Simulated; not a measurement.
# In₂CdO₄: crystal structure

In₂CdO₄ in the cubic space group Fd3̄m; a = 9.201 Å. This is the relaxed structure, by r²SCAN.

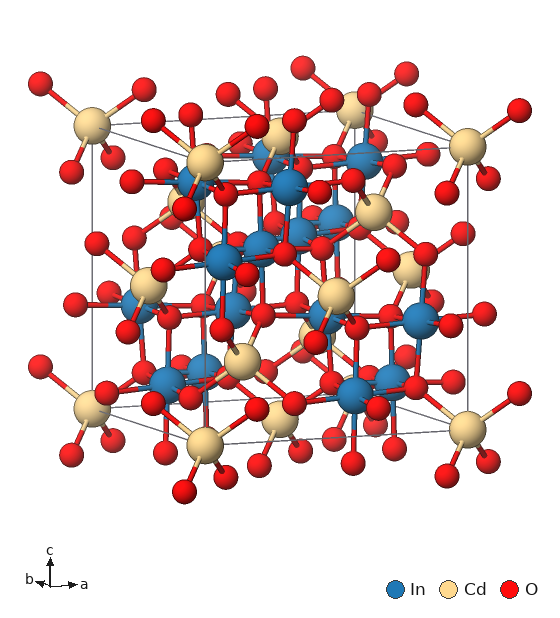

The frame is the conventional cell. Atoms beyond the cell are drawn where they complete the neighbours of those inside.

Around each In lie six O, at the corners of a distorted octahedron, 2.19 Å away. Around each Cd lie four O, at the corners of a regular tetrahedron, 2.20 Å away. The InO₆ octahedra share edges with one another. No two CdO₄ tetrahedra have an atom in common. Each O is bound to one Cd and three In. The bonds link all atoms into one three-dimensional net.

The conventional cell holds 8 formula units in 778.9 Å³, which makes a density of 6.93 g/cm³.

Run time: 68 s on 1 thread of Arm Neoverse V1, shared host (cell relaxation, r2SCAN, CdIn2O4, 14 atoms, k-mesh 5×5×5, cutoff 500 eV).
